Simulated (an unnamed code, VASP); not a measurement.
# SnS: VASP beside the unnamed code

One calculation is typed for both programs; each brings its own data sets and cutoff. How far apart do they land?

Method: plane waves, with VASP 6.6.1 beside it; elastic constants at PBEsol, in the unnamed code.

## 1. The starting structure

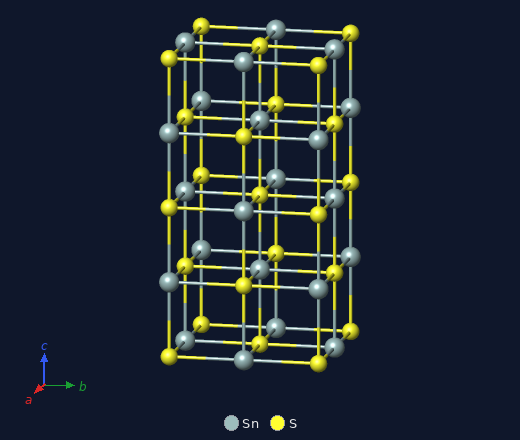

The starting structure, seen slightly off an axis (tin teal, sulfur yellow). 1×1×2 cells are drawn. This picture shows the conventional cell, with its axes. Some periodic images of atoms are drawn too.

## 2. VASP: elastic constants, PBEsol

Elastic constants are differences of stresses under small strains, so they test the stress and the mesh.

Lines of VASP's logs that name or quote its potential files are left out.

File INCAR:

```
SYSTEM = SnS
PREC = Accurate
ENCUT = 700
EDIFF = 1E-08
NELM = 100
ISMEAR = 0
SIGMA = 0.03
LREAL = .FALSE.
ALGO = Normal
GGA = PS
NBANDS = 16
LORBIT = 11
LWAVE = .FALSE.
LCHARG = .FALSE.
KPAR = 4
IBRION = 6
NFREE = 2
POTIM = 0.015
ISIF = 3
NSW = 1
```

File POSCAR:

```
SnS
1.0
    0.0000000000      2.8633114661      2.8633114661
    2.8633114661      0.0000000000      2.8633114661
    2.8633114661      2.8633114661      0.0000000000
Sn S
1 1
Direct
    0.5000000000      0.5000000000      0.5000000000
    0.0000000000      0.0000000000      0.0000000000
```

File KPOINTS:

```
Automatic mesh
0
Gamma
8 8 8
0 0 0
```

PAW data sets: Sn_d and S (PBE family, release 64).

The run is started by

```sh
$ mpirun -np 4 vasp_std
```

Numbers of over 12 decimals in the logs are rounded to 6 here.

The program printed:

```text
[banner, memory and clock lines left out]
running    4 mpi-ranks, on    1 nodes
 distrk:  each k-point on    1 cores,    4 groups
 distr:  one band on    1 cores,    1 groups

 POSCAR found type information on POSCAR SnS
 POSCAR found :  2 types and       2 ions
|                                                                             |
|               ----> ADVICE to this user running VASP <----                  |
|                                                                             |
|     You enforced a specific xc type in the INCAR file but a different       |
|     [... a line on the potential file left out ...]
|     I HOPE YOU KNOW WHAT YOU ARE DOING!                                     |
|                                                                             |

 LDA part: xc-table for (Slater+PW92), standard interpolation
 POSCAR, INCAR and KPOINTS ok, starting setup
 FFT: planning ... GRIDC
 FFT: planning ... GRID_SOFT
 FFT: planning ... GRID
 WAVECAR not read
 entering main loop
       N       E                     dE             d eps       ncg     rms          rms(c)
DAV:   1     0.138575428270E+03    0.13858E+03   -0.12150E+04   936   0.199E+03
DAV:   2     0.321782213269E+01   -0.13536E+03   -0.13234E+03  1016   0.425E+02
DAV:   3    -0.947309882114E+01   -0.12691E+02   -0.12544E+02  1192   0.981E+01
DAV:   4    -0.976178248646E+01   -0.28868E+00   -0.28861E+00  1152   0.164E+01
DAV:   5    -0.976925648365E+01   -0.74740E-02   -0.74739E-02  1320   0.260E+00    0.622E+00
DAV:   6    -0.952349479725E+01    0.24576E+00   -0.69742E-01  1408   0.548E+00    0.403E+00
DAV:   7    -0.952021311073E+01    0.32817E-02   -0.72550E-02  1224   0.144E+00    0.178E+00
DAV:   8    -0.951953663996E+01    0.67647E-03   -0.71995E-03  1184   0.733E-01    0.976E-02
DAV:   9    -0.951949155832E+01    0.45082E-04   -0.89104E-04  1440   0.213E-01    0.656E-02
DAV:  10    -0.951952682278E+01   -0.35264E-04   -0.10125E-04  1152   0.720E-02    0.162E-02
DAV:  11    -0.951952812273E+01   -0.13000E-05   -0.54600E-06  1264   0.188E-02    0.702E-03
DAV:  12    -0.951952805781E+01    0.64926E-07   -0.51016E-07  1224   0.834E-03    0.339E-03
DAV:  13    -0.951952801795E+01    0.39851E-07   -0.40356E-08  1184   0.187E-03    0.240E-04
DAV:  14    -0.951952799199E+01    0.25964E-07   -0.50931E-09   856   0.948E-04    0.176E-04
DAV:  15    -0.951952799433E+01   -0.23356E-08   -0.81036E-10   688   0.226E-04
   1 F= -.95195280E+01 E0= -.95195280E+01  d E =-.240257E-19
[... from here on, the cycles between the ionic steps are left out ...]
   2 F= -.95166697E+01 E0= -.95166697E+01  d E =-.100769E-20
   3 F= -.95118390E+01 E0= -.95118390E+01  d E =-.174255E-16
   9 F= -.95188947E+01 E0= -.95188947E+01  d E =-.237147E-13
  10 F= -.95188947E+01 E0= -.95188947E+01  d E =-.253328E-13
  11 F= -.95188947E+01 E0= -.95188947E+01  d E =-.270370E-13
  12 F= -.95188947E+01 E0= -.95188947E+01  d E =-.164350E-13
  13 F= -.95188947E+01 E0= -.95188947E+01  d E =-.269960E-13
  14 F= -.95194868E+01 E0= -.95194868E+01  d E =-.265098E-19
  15 F= -.95194868E+01 E0= -.95194868E+01  d E =-.265218E-19
  16 F= -.95194853E+01 E0= -.95194853E+01  d E =-.265696E-19
 Finite differences progress:
  Degree of freedom:   8/  8
  Displacement:        1/  2
  Total:              15/ 16
 bond charge predicted
       N       E                     dE             d eps       ncg     rms          rms(c)
DAV:   1    -0.951584579907E+01    0.36395E-02   -0.71643E-01  1888   0.326E+00    0.265E-01
DAV:   2    -0.951958776117E+01   -0.37420E-02   -0.39308E-02  2368   0.121E+00    0.604E-02
DAV:   3    -0.951952018981E+01    0.67571E-04   -0.59131E-04  2384   0.156E-01    0.413E-02
DAV:   4    -0.951948334311E+01    0.36847E-04   -0.21475E-04  2400   0.750E-02    0.163E-02
DAV:   5    -0.951948569197E+01   -0.23489E-05   -0.45676E-05  2168   0.366E-02    0.168E-02
DAV:   6    -0.951948545163E+01    0.24034E-06   -0.35203E-06  2360   0.115E-02    0.101E-02
DAV:   7    -0.951948530030E+01    0.15133E-06   -0.53742E-07  2408   0.504E-03    0.189E-03
DAV:   8    -0.951948530575E+01   -0.54542E-08   -0.89133E-08  2296   0.168E-03
  17 F= -.95194853E+01 E0= -.95194853E+01  d E =-.265358E-19
 Finite differences progress:
  Degree of freedom:   8/  8
  Displacement:        2/  2
  Total:              16/ 16
```

OUTCAR, selected parts (step 2):

```text
ion  position               nearest neighbor table
   1  0.500  0.500  0.500-   2 2.86   2 2.86   2 2.86   2 2.86   2 2.86   2 2.86
   2  0.000  0.000  0.000-   1 2.86   1 2.86   1 2.86   1 2.86   1 2.86   1 2.86

  LATTYP: Found a face centered cubic cell.
 ALAT       =     5.7266229322

 Subroutine GETGRP returns: Found 48 space group operations
 (whereof 48 operations were pure point group operations)

The static configuration has the point symmetry O_h .

 Found     29 irreducible k-points:

   k-points           NKPTS =     29   k-points in BZ     NKDIM =     29   number of bands    NBANDS=     16

   dimension x,y,z NGX =    36 NGY =   36 NGZ =   36
   dimension x,y,z NGXF=    72 NGYF=   72 NGZF=   72

   ENCUT  =  700.0 eV  51.45 Ry    7.17 a.u.   8.74  8.74  8.74*2*pi/ulx,y,z

   NELECT =      20.0000    total number of electrons

 k-points in reciprocal lattice and weights: Automatic mesh
   0.00000000  0.00000000  0.00000000       0.002
   0.12500000  0.00000000  0.00000000       0.016
   0.25000000  0.00000000  0.00000000       0.016
   0.37500000  0.00000000  0.00000000       0.016
   0.50000000  0.00000000  0.00000000       0.008
   0.12500000  0.12500000  0.00000000       0.012
   0.25000000  0.12500000  0.00000000       0.047
   0.37500000  0.12500000  0.00000000       0.047
   0.50000000  0.12500000  0.00000000       0.047
[...]
-0.37500000  0.50000000  0.12500000       0.023
  -0.25000000  0.50000000  0.25000000       0.012

 average (electrostatic) potential at core
       1 -99.9888       2 -84.9713

 E-fermi :   7.0196

 k-point     1 :       0.0000    0.0000    0.0000
  band No.  band energies     occupation
    ...
      6      -7.3543      2.00000
      7       2.2391      2.00000
      8       4.2324      2.00000
      9       4.2331      2.00000
     10       4.2331      2.00000
     11      11.9016      0.00000
     12      11.9016      0.00000
     13      11.9060      0.00000
     14      12.7797      0.00000
     15      12.7837      0.00000
    ...

 k-point     2 :       0.1250    0.0000    0.0000
  band No.  band energies     occupation
    ...
      6      -7.2185      2.00000
      7       1.4014      2.00000
      8       4.2515      2.00000
      9       4.2520      2.00000
     10       4.9337      2.00000
     11      10.7143      0.00000
     12      10.9420      0.00000
     13      10.9449      0.00000
     14      12.9856      0.00000
     15      13.2161      0.00000
    ...

 k-point     3 :       0.2500    0.0000    0.0000
  band No.  band energies     occupation
    ...
      6      -6.8454      2.00000
      7       0.0516      2.00000
      8       4.3146      2.00000
      9       4.3153      2.00000
     10       5.8828      2.00000
     11       9.2622      0.00000
     12       9.6195      0.00000
     13       9.6208      0.00000
     14      13.2815      0.00000
     15      14.2123      0.00000
    ...

  Total        0.1429656      0.1409623      0.1409623      0.0000000      0.0000000      0.0000000
  in kB        4.8787242      4.8103607      4.8103607      0.0000000      0.0000000      0.0000000
  external PRESSURE =       4.8331485 kB  Pullay stress =       0.0000000 kB

  energy-cutoff  :      700.00
  volume of cell :       46.95
      direct lattice vectors                 reciprocal lattice vectors
     0.000000000  2.863311466  2.863311466    -0.174622987  0.174622987  0.174622987
     2.863311466  0.000000000  2.863311466     0.174622987 -0.174622987  0.174622987
     2.863311466  2.863311466  0.000000000     0.174622987  0.174622987 -0.174622987

 POSITION                                       TOTAL-FORCE (eV/Angst)
 -----------------------------------------------------------------------------------
      2.86331      2.86331      2.86331        -0.005752      0.000000      0.000000
     -0.01500      0.00000      0.00000         0.005752      0.000000      0.000000
 -----------------------------------------------------------------------------------
    total drift:                                0.000001     -0.000000     -0.000000

  FREE ENERGIE OF THE ION-ELECTRON SYSTEM (eV)
  ---------------------------------------------------
  free  energy   TOTEN  =        -9.5194853058 eV

  energy  without entropy=       -9.5194853058  energy(sigma->0) =       -9.51948531

  SYMMETRIZED ELASTIC MODULI (kBar)
 Direction    XX          YY          ZZ          XY          YZ          ZX
 --------------------------------------------------------------------------------
 XX        1595.8392    144.6567    144.6567     -0.0000     -0.0000      0.0000
 YY         144.6567   1595.8392    144.6567     -0.0000      0.0000      0.0000
 ZZ         144.6567    144.6567   1595.8392      0.0000      0.0000      0.0000
 XY          -0.0000     -0.0000      0.0000    194.2369      0.0000      0.0000
 YZ          -0.0000      0.0000      0.0000      0.0000    194.2369     -0.0000
 ZX           0.0000      0.0000      0.0000      0.0000     -0.0000    194.2369
 --------------------------------------------------------------------------------

 Eigenvectors and eigenvalues of the dynamical matrix
 ----------------------------------------------------

   1 f  =    1.923498 THz    12.085696 2PiTHz   64.160994 cm-1     7.954946 meV
             X         Y         Z           dx          dy          dz
      2.863311  2.863311  2.863311    -0.000000   -0.458088    0.000000
      0.000000  0.000000  0.000000     0.000000    0.888907    0.000000

   2 f  =    1.923498 THz    12.085696 2PiTHz   64.160994 cm-1     7.954946 meV
             X         Y         Z           dx          dy          dz
      2.863311  2.863311  2.863311     0.458088   -0.000000    0.000000
      0.000000  0.000000  0.000000    -0.888907    0.000000    0.000000

   3 f  =    1.923498 THz    12.085696 2PiTHz   64.160994 cm-1     7.954946 meV
             X         Y         Z           dx          dy          dz
      2.863311  2.863311  2.863311     0.000000    0.000000   -0.458088
      0.000000  0.000000  0.000000     0.000000   -0.000000    0.888907

   4 f/i=    0.006664 THz     0.041874 2PiTHz    0.222301 cm-1     0.027562 meV
             X         Y         Z           dx          dy          dz
      2.863311  2.863311  2.863311     0.069174    0.678066    0.570611
      0.000000  0.000000  0.000000     0.035648    0.349434    0.294058

   5 f/i=    0.006664 THz     0.041874 2PiTHz    0.222301 cm-1     0.027562 meV
             X         Y         Z           dx          dy          dz
      2.863311  2.863311  2.863311    -0.877560   -0.027369    0.138909
      0.000000  0.000000  0.000000    -0.452240   -0.014104    0.071585

   6 f/i=    0.006664 THz     0.041874 2PiTHz    0.222301 cm-1     0.027562 meV
             X         Y         Z           dx          dy          dz
      2.863311  2.863311  2.863311     0.123530   -0.574136    0.667281
      0.000000  0.000000  0.000000     0.063660   -0.295875    0.343875

 ELASTIC MODULI CONTR FROM IONIC RELAXATION (kBar)
 Direction    XX          YY          ZZ          XY          YZ          ZX
 --------------------------------------------------------------------------------
 XX           0.0000      0.0000      0.0000      0.0000      0.0000      0.0000
 YY           0.0000      0.0000      0.0000      0.0000      0.0000      0.0000
 ZZ           0.0000      0.0000      0.0000      0.0000      0.0000      0.0000
 XY           0.0000      0.0000      0.0000      0.0000      0.0000      0.0000
 YZ           0.0000      0.0000      0.0000      0.0000      0.0000      0.0000
 ZX           0.0000      0.0000      0.0000      0.0000      0.0000      0.0000
 --------------------------------------------------------------------------------

 TOTAL ELASTIC MODULI (kBar)
 Direction    XX          YY          ZZ          XY          YZ          ZX
 --------------------------------------------------------------------------------
 XX        1595.8392    144.6567    144.6567     -0.0000     -0.0000      0.0000
 YY         144.6567   1595.8392    144.6567     -0.0000      0.0000      0.0000
 ZZ         144.6567    144.6567   1595.8392      0.0000      0.0000      0.0000
 XY          -0.0000     -0.0000      0.0000    194.2369      0.0000      0.0000
 YZ          -0.0000      0.0000      0.0000      0.0000    194.2369     -0.0000
 ZX           0.0000      0.0000      0.0000      0.0000     -0.0000    194.2369
 --------------------------------------------------------------------------------

 total charge
# of ion       s       p       d       tot
------------------------------------------
    1        1.391   0.676  10.007  12.074
    2        1.359   2.285   0.000   3.644
--------------------------------------------------
tot          2.750   2.961  10.007  15.718

[... 3 further parts left out ...]
```

CONTCAR:

```
SnS
   1.00000000000000
     0.0000000000000000    2.8633114660999999    2.8633114660999999
     2.8633114660999999    0.0000000000000000    2.8633114660999999
     2.8633114660999999    2.8633114660999999    0.0000000000000000
  Sn              S
     1     1
Direct
     0.5000000000000000    0.5000000000000000    0.5000000000000000
     0.0026193448001713   -0.0026193448001713   -0.0026193448001713
```

(Part 1 of 2 ends here.)

[Lines on the potential files, build, host, timing and source positions are cut from VASP's logs without a mark.]

[Logs are printed without paths, hosts, clocks, repeated set-up lines and the standing remarks that a program may print on its own settings, such as how far it seeks lower states.]

[Hosts, paths, dates, database ids (printed as entryN), source tags and the programs' standing remarks are cut or masked in the printed files.]
